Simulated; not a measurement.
**Run report: MoSi$_{2}$, single-point calculation**

The run: single-point calculation of MoSi$_{2}$ (slab, 24 atoms in the cell). Method and program: DFT PBE, scalar-relativistic, plane waves, PAW, no spin polarisation.

The structure derives from an entry of the Crystallography Open Database. It belongs to a series of runs on one base structure; here: the slab alone at its places under the adsorbate. Figures and captions count atoms from 1; the log counts them from 0 in places.

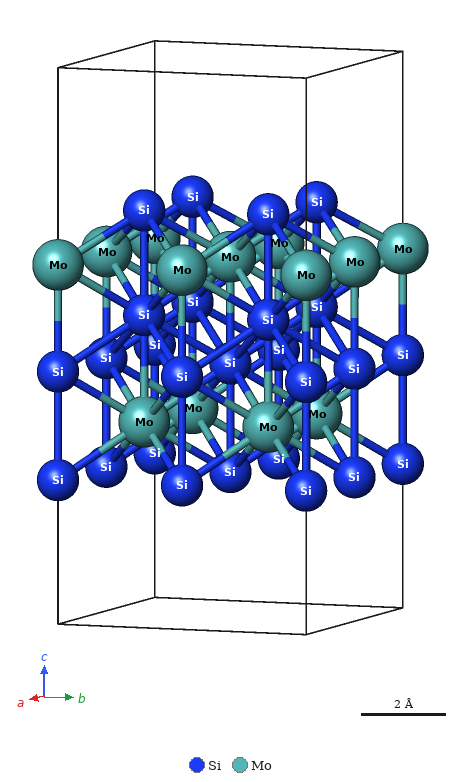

Figure 1. The structure as given in the input (ball-and-stick view of the cell of the calculation, with the vacuum cut short, seen slightly off an axis). Near neighbours in the crystal (not all of them lie inside the picture): Si has 4 Mo at 2.57 to 2.62 Å and 1 Si at 2.53 to 2.63 Å; Mo has 9 Si at 2.57 to 2.62 Å; Si has 5 Mo at 2.58 to 2.62 Å and 5 Si at 2.53 to 2.63 Å.

**The input**
```yaml
crystal:
  lattice:
    - [6.4, 0.0, 0.0]
    - [0.0, 6.4, 0.0]
    - [0.0, 0.0, 25.8760739496]
  atoms:
    - { symbol: Si, position: [0.0, 0.0, 0.3284887814] }
    - { symbol: Si, position: [0.0, 0.5, 0.3284887814] }
    - { symbol: Si, position: [0.5, 0.0, 0.3284887814] }
    - { symbol: Si, position: [0.5, 0.5, 0.3284887814] }
    - { symbol: Mo, position: [0.25, 0.25, 0.3792224002] }
    - { symbol: Mo, position: [0.25, 0.75, 0.3792224002] }
    - { symbol: Mo, position: [0.75, 0.25, 0.3792224002] }
    - { symbol: Mo, position: [0.75, 0.75, 0.3792224002] }
    - { symbol: Si, position: [0.0, 0.0, 0.4299560284] }
    - { symbol: Si, position: [0.0, 0.5, 0.4299560284] }
    - { symbol: Si, position: [0.5, 0.0, 0.4299560284] }
    - { symbol: Si, position: [0.5, 0.5, 0.4299560284] }
    - { symbol: Si, position: [0.25, 0.25, 0.4787446291] }
    - { symbol: Si, position: [0.25, 0.75, 0.4787744338] }
    - { symbol: Si, position: [0.75, 0.25, 0.4787744338] }
    - { symbol: Si, position: [0.75, 0.75, 0.4793686851] }
    - { symbol: Mo, position: [0.000513766, 0.000513766, 0.5295450394] }
    - { symbol: Mo, position: [0.000513766, 0.499486234, 0.5295450394] }
    - { symbol: Mo, position: [0.499486234, 0.000513766, 0.5295450394] }
    - { symbol: Mo, position: [0.499486234, 0.499486234, 0.5295450394] }
    - { symbol: Si, position: [0.25, 0.25, 0.5769151583] }
    - { symbol: Si, position: [0.25, 0.75, 0.576618937] }
    - { symbol: Si, position: [0.75, 0.25, 0.576618937] }
    - { symbol: Si, position: [0.75, 0.75, 0.5779040299] }
basis:
  ecutwfc: 420.0
  fft_grid_basis: typed
kpoints:
  mp_grid: { grid: [4, 4, 1] }
hamiltonian:
  xc: pbe
  pseudopotentials: { kind: paw }
scf:
  occupations: { method: gaussian, width: 0.1 }
output:
  forces: true
  eigenvalues: true
  write_density: true
  volumetric_format: npy
efield:
  axis: 3
  dipole_correction: true
  ramp_width: 0.04
```

Hardware: 4 threads of Intel Xeon (Sapphire Rapids), 32 GiB of memory available, shared host.

Launch command:
```bash
dft run input.yaml --threads 4 --pin off --max-ram 8847MiB --backend cpu --events-out ev --progress --plain --runs-dir out
```

**The program's output**
```
Engine: dft, x86_64-unknown-linux-gnu
Pseudopotentials: kind: paw
Pseudopotential: Si, paw, valence charge 4, recommended cutoff 420 eV (normal), Si.paw
Pseudopotential: Mo, paw, valence charge 14, recommended cutoff 420 eV (normal), Mo.paw
Functional definition: PBE
  parameter kappa = 0.804
  parameter beta = 0.06672455060314922
  exchange = pbe_x(kappa = kappa, mu = beta*pi^2/3)
  correlation = pbe_c(beta = beta)
Crystal: 24 atoms, lattice volume = 1059.884 Å³
Basis set: ecut = 420 eV, 20707 PW (Γ), exchange–correlation on 90×90×360 points (8 copies of the dense FFT grid, shifted against one another)
Bands: 112, of which v1, the nominal top of the filled ones, is band 88 counted from 1 (87 counted from 0)
Symmetry: 8 space group operations
Space group: P4mm (ITA 99), of the structure as read, at distance tolerance 1.0e-4 Å
k-points: 6 of 16
Non-local potential: Si, projectors of the file, l = 0: 2, l = 1: 2, l = 2: 2
Non-local potential: Mo, projectors of the file, l = 0: 3, l = 1: 2, l = 2: 2, l = 3: 1
PAW form: soft (Blöchl's): semilocal exchange-correlation on the pseudo side does not see the compensation charge
PAW one-centre angular grid: Si, 110 points (default); XC on 64 Gauss nodes
PAW one-centre angular grid: Mo, 590 points (default); XC on 64 Gauss nodes
Initial density: superposition of atomic densities (neutral atoms: chi_scale 0, normalization atom), corrected by the library's trained network
Initial wavefunctions: pseudopotential atomic-orbital guess
Functional: x = pbe(κ = 0.804, μ = 0.2195149727645171), c = pbe(β = 0.06672455060314922)
SCF iter   1: F=—  HF=-49821.212113 eV  |F-HF|=—  |Δ(HF+E_count)|=         —  Δρ=3.55e-3  dr2=8.24e-1  ethr=1.77e-3  p=0.006 e·Å  D=1.06e-3 V/Å  ΔV_dip=-0.03 eV  dr2_dipole=8.84e-2  V_vac-E_F(+/−)=5.03/5.06 eV  ⟨swp⟩=10.2  Hψ=3859  notcnv=0  defer=3
efield: sawtooth ramp at fractional position 0.9332 (placed from the atoms, in the widest stretch of the axis that holds none; the zero of the levels goes with the place), width 0.0400; the density the first Hamiltonian is built on has a dipole p = 0.006 e·Å; the dipole correction subtracts the counter field D = 1.06e-3 V/Å, which shifts the + side's vacuum level by -0.03 eV against the − side's; the planar-averaged density in the ramp window peaks in size at 9.9e-6 e/Å³
preconditioner: auto → LDOS  [metal: Δε(μ)=0.050 eV  Ē_g=6.273 eV  σ=0.100 eV  W_gap=0.28  n_scr=148 (ndim 8)  ℏωp=12.1 eV  f_vac=0.602  D(μ)=16.47/eV (n_scr^D=84)  β→1.0]
SCF iter   2: F=—  HF=-49821.168006 eV  |F-HF|=—  |Δ(HF+E_count)|=   4.41e-2  Δρ=1.09e-3  dr2=2.72e-2  ethr=4.68e-4  p=-0.004 e·Å  D=-6.30e-4 V/Å  ΔV_dip=0.02 eV  dr2_dipole=5.24e-3  V_vac-E_F(+/−)=4.62/4.60 eV  ⟨swp⟩=1.8  Hψ=833  notcnv=0  defer=24
SCF iter   3: F=—  HF=-49821.173063 eV  |F-HF|=—  |Δ(HF+E_count)|=   5.06e-3  Δρ=4.06e-4  dr2=7.68e-3  ethr=1.54e-5  p=0.005 e·Å  D=7.94e-4 V/Å  ΔV_dip=-0.02 eV  dr2_dipole=1.64e-3  V_vac-E_F(+/−)=4.52/4.55 eV  ⟨swp⟩=3.0  Hψ=1112  notcnv=0  defer=24
SCF iter   4: F=—  HF=-49821.172999 eV  |F-HF|=—  |Δ(HF+E_count)|=   6.36e-5  Δρ=1.66e-4  dr2=6.14e-4  ethr=4.36e-6  p=0.008 e·Å  D=1.30e-3 V/Å  ΔV_dip=-0.03 eV  dr2_dipole=1.88e-5  V_vac-E_F(+/−)=4.50/4.53 eV  ⟨swp⟩=2.3  Hψ=1004  notcnv=0  defer=24
SCF iter   5: F=—  HF=-49821.173020 eV  |F-HF|=—  |Δ(HF+E_count)|=   2.05e-5  Δρ=9.61e-5  dr2=4.05e-4  ethr=3.49e-7  p=0.009 e·Å  D=1.58e-3 V/Å  ΔV_dip=-0.04 eV  dr2_dipole=2.60e-5  V_vac-E_F(+/−)=4.49/4.53 eV  ⟨swp⟩=2.5  Hψ=1110  notcnv=0  defer=24
SCF iter   6: F=—  HF=-49821.172969 eV  |F-HF|=—  |Δ(HF+E_count)|=   5.09e-5  Δρ=4.31e-5  dr2=4.56e-5  ethr=2.30e-7  p=0.010 e·Å  D=1.72e-3 V/Å  ΔV_dip=-0.04 eV  dr2_dipole=2.01e-6  V_vac-E_F(+/−)=4.48/4.53 eV  ⟨swp⟩=2.0  Hψ=1011  notcnv=0  defer=24
SCF iter   7: F=—  HF=-49821.172755 eV  |F-HF|=—  |Δ(HF+E_count)|=   2.14e-4  Δρ=1.20e-5  dr2=2.83e-6  ethr=2.59e-8  p=0.010 e·Å  D=1.78e-3 V/Å  ΔV_dip=-0.05 eV  dr2_dipole=5.71e-9  V_vac-E_F(+/−)=4.48/4.53 eV  ⟨swp⟩=3.0  Hψ=1279  notcnv=0  defer=26
SCF iter   8: F=—  HF=-49821.172755 eV  |F-HF|=—  |Δ(HF+E_count)|=   3.64e-7  Δρ=4.25e-6  dr2=5.31e-7  ethr=1.61e-9  p=0.011 e·Å  D=1.82e-3 V/Å  ΔV_dip=-0.05 eV  dr2_dipole=1.60e-8  V_vac-E_F(+/−)=4.48/4.53 eV  ⟨swp⟩=2.3  Hψ=1000  notcnv=0  defer=24
SCF iter   9: F=-49821.172755 eV  HF=-49821.172755 eV  |F-HF|=5.06e-8  |Δ(HF+E_count)|=   2.08e-7  Δρ=1.17e-6  dr2=4.00e-8  ethr=5.68e-11  p=0.011 e·Å  D=1.85e-3 V/Å  ΔV_dip=-0.05 eV  dr2_dipole=1.18e-8  V_vac-E_F(+/−)=4.48/4.53 eV  ⟨swp⟩=31.2  Hψ=4323  notcnv=0
SCF 1 converged in 9 iterations: F = -49821.172755 eV  dr2 = 4.00e-8
  greatest PAW one-centre occupation: 0.998 electrons in one spin orbital (limit 2), on the Mo atom at site 19 (counted from 0), in its partial waves of l = 0
SCF converged after 9 iterations
Free energy (F): -49821.172755 eV
Harris-Foulkes:  -49821.172755 eV  (|F-HF|=5.06e-8)
Internal energy: -49821.090303 eV  (E = F + TS)
E sigma→0 (E₀):  -49821.131529 eV
Entropy (-TS):   -0.082453 eV (-3.436 meV/atom)
Fermi energy:    1.701687 eV
Dipole field:    D = 0.001914 V/Å  (p = 0.011209 e·Å, saw-weighted, corrected)
Work function:   Φ+ = 4.4791 eV   Φ− = 4.5286 eV
Levels:          The Fermi level and band energies are counted from a zero that moves with the ramp; work functions are not
--- Per-component energies (eV) ---
  E_band       = -2804.743677
  E_kinetic    = 4214.577094
  E_local      = -159389.974985  (includes V_loc(G=0)·N_el)
  E_nonlocal   = 1553.897105
  E_hartree    = 77304.476171
  E_xc         = -2367.373763
  E_vxc        = -2601.852803  (∫ρ·V_xc dr)
  E_paw        = -33812.637350  (= ΣΔE_a)
  E_vpaw       = -1190.339343  (= ΣTr[D̂ρ^β])
  E_aug_tail   = 0.000317  (compensation charges beyond the density's cutoff)
  E_efield     = 0.000011  (sawtooth field / dipole correction)
  E_vefield    = -0.007823  (∫n·V_field dr)
  E_ewald      = 62675.945099
  E_smearing   = -0.082453  (= −TS)
  E_closure    = 0.000000  (closes the sum)
  Σ components = -49821.172755   (vs F -49821.172755, Δ=0.00e0)
--- Forces (eV/Å), atoms counted from 1 ---
  atom   1  Si    -0.00240356    -0.00240356     0.64870158
  atom   2  Si    -0.00240356     0.00240356     0.64870158
  atom   3  Si     0.00240356    -0.00240356     0.64870158
  atom   4  Si     0.00240356     0.00240356     0.64870158
  atom   5  Mo     0.00000000     0.00000000    -0.22766822
  atom   6  Mo     0.00000000     0.00000000    -0.19908573
  atom   7  Mo    -0.00000000     0.00000000    -0.19908573
  atom   8  Mo     0.00000000     0.00000000    -0.17645199
  atom   9  Si    -0.01460585    -0.01460585    -0.48887563
  atom  10  Si    -0.01460585     0.01460585    -0.48887563
  atom  11  Si     0.01460585    -0.01460585    -0.48887563
  atom  12  Si     0.01460585     0.01460585    -0.48887563
  atom  13  Si    -0.00000000     0.00000000     0.11278662
  atom  14  Si    -0.00000000     0.00000000     0.08591754
  atom  15  Si    -0.00000000     0.00000000     0.08591754
  atom  16  Si     0.00000000     0.00000000     0.02029378
  atom  17  Mo    -0.07912024    -0.07912024     0.02791061
  atom  18  Mo    -0.07912024     0.07912024     0.02791061
  atom  19  Mo     0.07912024    -0.07912024     0.02791061
  atom  20  Mo     0.07912024     0.07912024     0.02791061
  atom  21  Si     0.00000000     0.00000000    -0.02831966
  atom  22  Si     0.00000000     0.00000000    -0.03954538
  atom  23  Si     0.00000000     0.00000000    -0.03954538
  atom  24  Si    -0.00000000     0.00000000    -0.14622484
  max |Σ_I F_I| component: 6.52e-5 eV/Å
--- Band table (eV; the first three rows and the last of 6) ---
  k-point 0: bands = ["-58.7996", "-58.7812", "-58.7812", "-58.7780", "-58.7634", "-58.7610", "-58.7587", "-58.7423", "-33.1436", "-33.1394", "-33.1007", "-33.1007", "-33.0904", "-33.0904", "-33.0514", "-33.0514", "-32.9440", "-32.9273", "-32.9090", "-32.9090", "-32.9018", "-32.8971", "-32.8829", "-32.8829", "-32.8813", "-32.8720", "-32.8592", "-32.8555", "-32.8376", "-32.8376", "-32.8129", "-32.8129", "-11.0293", "-8.7647", "-7.7867", "-7.7619", "-7.6888", "-7.6888", "-7.3936", "-7.2064", "-6.8811", "-5.9739", "-5.9589", "-5.8573", "-5.8573", "-4.4817", "-4.4817", "-4.4173", "-3.7010", "-3.7010", "-3.5728", "-3.5687", "-3.3056", "-3.2900", "-3.1717", "-1.9430", "-1.9430", "-1.5161", "-1.4921", "-1.4899", "-1.4899", "-1.4730", "-1.4552", "-1.4552", "-1.1611", "-0.6883", "-0.6883", "-0.4283", "-0.4255", "-0.2892", "-0.2892", "-0.0955", "-0.0762", "-0.0729", "-0.0456", "-0.0112", "-0.0052", "-0.0052", "0.2188", "0.2188", "1.1180", "1.1180", "1.4927", "1.4927", "1.5067", "1.5133", "1.5734", "1.5734", "1.6180", "1.6510", "2.2910", "2.4730", "2.4764", "2.8472", "2.8608", "2.9521", "2.9521", "3.1951", "4.1386", "4.1386", "4.2089", "4.2106", "4.2168", "4.2934", "4.8032", "4.8032", "5.6840", "5.6840", "5.8154", "5.8909", "5.9167", "5.9653"]
  k-point 1: bands = ["-58.7970", "-58.7839", "-58.7786", "-58.7754", "-58.7660", "-58.7628", "-58.7571", "-58.7449", "-33.1357", "-33.1067", "-33.1042", "-33.0848", "-33.0657", "-33.0571", "-33.0541", "-33.0170", "-32.9391", "-32.9238", "-32.9210", "-32.9141", "-32.9049", "-32.9040", "-32.8948", "-32.8938", "-32.8853", "-32.8791", "-32.8759", "-32.8753", "-32.8610", "-32.8484", "-32.8340", "-32.8165", "-10.7996", "-9.0795", "-8.5167", "-7.6543", "-7.5487", "-7.2380", "-7.2233", "-6.9519", "-6.9352", "-6.1546", "-5.9280", "-5.9029", "-5.7875", "-5.0863", "-5.0378", "-4.3958", "-3.4911", "-3.4347", "-3.3236", "-2.9884", "-2.7428", "-2.7180", "-2.6964", "-1.9892", "-1.9713", "-1.8653", "-1.8460", "-1.8237", "-1.7708", "-1.6074", "-1.5509", "-1.3093", "-1.1871", "-0.6796", "-0.4753", "-0.4720", "-0.3722", "-0.2554", "-0.1982", "-0.1941", "-0.1779", "-0.1672", "-0.1559", "-0.1508", "-0.1189", "-0.0588", "0.5416", "0.5944", "0.7679", "1.0706", "1.1533", "1.4606", "1.5521", "1.6189", "1.6750", "1.6782", "1.7214", "1.7328", "1.9530", "2.1940", "2.4607", "2.6691", "2.6810", "2.9799", "3.2420", "3.6643", "3.8264", "3.9069", "4.0769", "4.1097", "4.1147", "4.1209", "4.1732", "4.7330", "4.7503", "4.7637", "4.7961", "5.3987", "5.6623", "5.7444"]
  k-point 2: bands = ["-58.7907", "-58.7902", "-58.7726", "-58.7721", "-58.7690", "-58.7690", "-58.7511", "-58.7510", "-33.1216", "-33.1207", "-33.0712", "-33.0708", "-33.0162", "-33.0110", "-32.9828", "-32.9777", "-32.9655", "-32.9655", "-32.9333", "-32.9332", "-32.9271", "-32.9262", "-32.9139", "-32.9127", "-32.8955", "-32.8949", "-32.8865", "-32.8846", "-32.8704", "-32.8698", "-32.8254", "-32.8251", "-10.1381", "-10.1252", "-7.8285", "-7.8215", "-7.4051", "-7.3864", "-7.2215", "-7.2140", "-6.7671", "-6.7624", "-5.6727", "-5.6532", "-5.5605", "-5.5548", "-4.7098", "-4.7060", "-2.9440", "-2.9402", "-2.7957", "-2.7915", "-2.7625", "-2.7587", "-2.4963", "-2.4882", "-2.1657", "-2.1481", "-2.1150", "-2.1135", "-1.6107", "-1.6042", "-1.0169", "-1.0132", "-0.8455", "-0.8450", "-0.8150", "-0.8084", "-0.4016", "-0.3907", "-0.3074", "-0.3056", "-0.2336", "-0.2213", "-0.0633", "-0.0505", "0.2004", "0.2127", "0.4311", "0.4569", "0.8051", "0.8175", "1.3403", "1.3611", "1.3634", "1.3754", "1.4940", "1.4974", "2.0921", "2.0981", "2.1268", "2.1358", "2.4144", "2.4220", "2.6509", "2.6555", "3.3267", "3.3361", "3.6169", "3.6301", "3.9445", "3.9570", "3.9978", "3.9987", "4.2972", "4.3013", "4.3724", "4.3745", "4.9391", "4.9428", "5.1936", "5.1998"]
  k-point 5: bands = ["-58.7819", "-58.7814", "-58.7814", "-58.7809", "-58.7612", "-58.7612", "-58.7589", "-58.7588", "-33.0037", "-33.0037", "-33.0025", "-32.9973", "-32.9962", "-32.9917", "-32.9903", "-32.9903", "-32.9546", "-32.9543", "-32.9526", "-32.9526", "-32.9463", "-32.9460", "-32.9443", "-32.9443", "-32.9115", "-32.9112", "-32.9112", "-32.9100", "-32.9015", "-32.9015", "-32.8987", "-32.8956", "-9.3311", "-9.3311", "-9.3305", "-9.3042", "-7.2211", "-7.2211", "-7.2113", "-7.1939", "-6.2504", "-6.2504", "-6.2502", "-6.2369", "-4.3313", "-4.3262", "-4.3262", "-4.3262", "-3.1876", "-3.1791", "-3.1721", "-3.1721", "-2.4858", "-2.4818", "-2.4818", "-2.4635", "-1.8421", "-1.8355", "-1.8355", "-1.8223", "-1.1967", "-1.1800", "-1.1720", "-1.1720", "-1.0070", "-1.0059", "-1.0059", "-1.0059", "-0.7183", "-0.7007", "-0.6895", "-0.6895", "-0.3834", "-0.3772", "-0.3772", "-0.3669", "-0.2329", "-0.2284", "-0.2284", "-0.2246", "0.4938", "0.5029", "0.5029", "0.5043", "1.4814", "1.4867", "1.4950", "1.4950", "2.6088", "2.6088", "2.6119", "2.6126", "2.9429", "2.9681", "2.9681", "2.9710", "2.9742", "2.9904", "2.9904", "3.0007", "4.6247", "4.6295", "4.6295", "4.6536", "4.6689", "4.6689", "4.6776", "4.6804", "4.8560", "4.8756", "4.8756", "4.8769"]
```

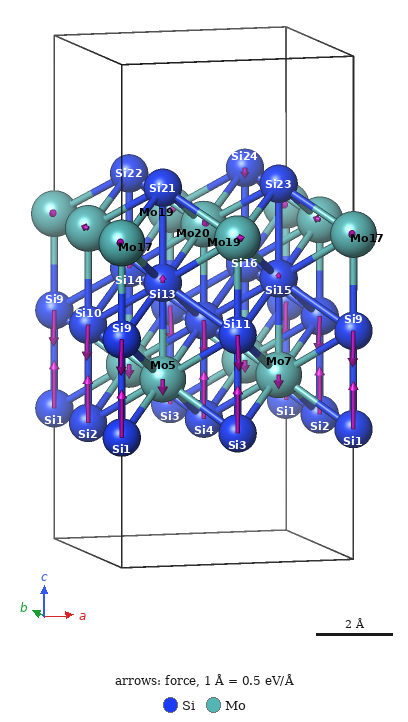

Figure 2. Forces on the atoms as pink arrows (ball-and-stick view of the cell of the calculation, with the vacuum cut short, seen slightly off an axis; atoms are numbered from 1 in the order of the input); the smallest are left out. The largest act on Si1, Si2, Si3, Si4 (0.65 eV/Å); Si9, Si10, Si11, Si12 (0.49 eV/Å); Mo5 (0.23 eV/Å); Mo6, Mo7 (0.20 eV/Å). The geometry is not a stationary point of this energy.

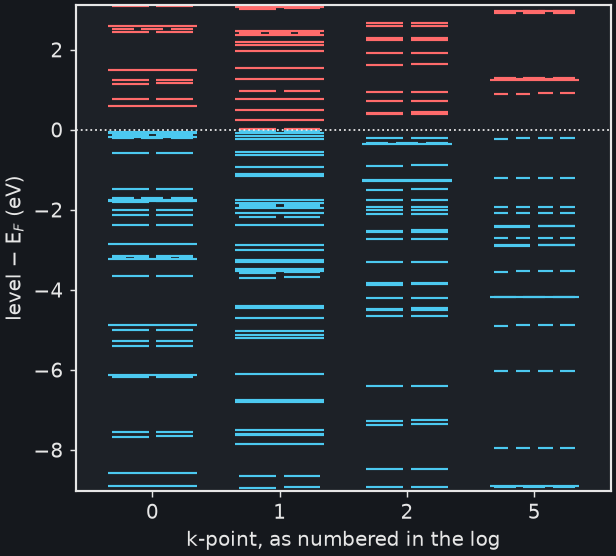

Figure 3. Kohn–Sham levels near the Fermi level (dotted) at the few k-points that the log prints; levels within 0.02 eV of each other stand side by side. The system is metallic on the full mesh.

**Results in brief**

- outcome: converged
- electrons treated: 176
- free energy: −49821.1728 eV
- work function, top face: 4.48 eV
- work function, bottom face: 4.53 eV
- Fermi energy: 1.702 eV
- gap on the k-point mesh: none (metallic)
- work function (upper face): 4.48 eV
- largest force (length of the vector): 0.649 eV/Å
- wall time: 14 s (CPU time 52 s)
- peak memory: 2.3 GiB
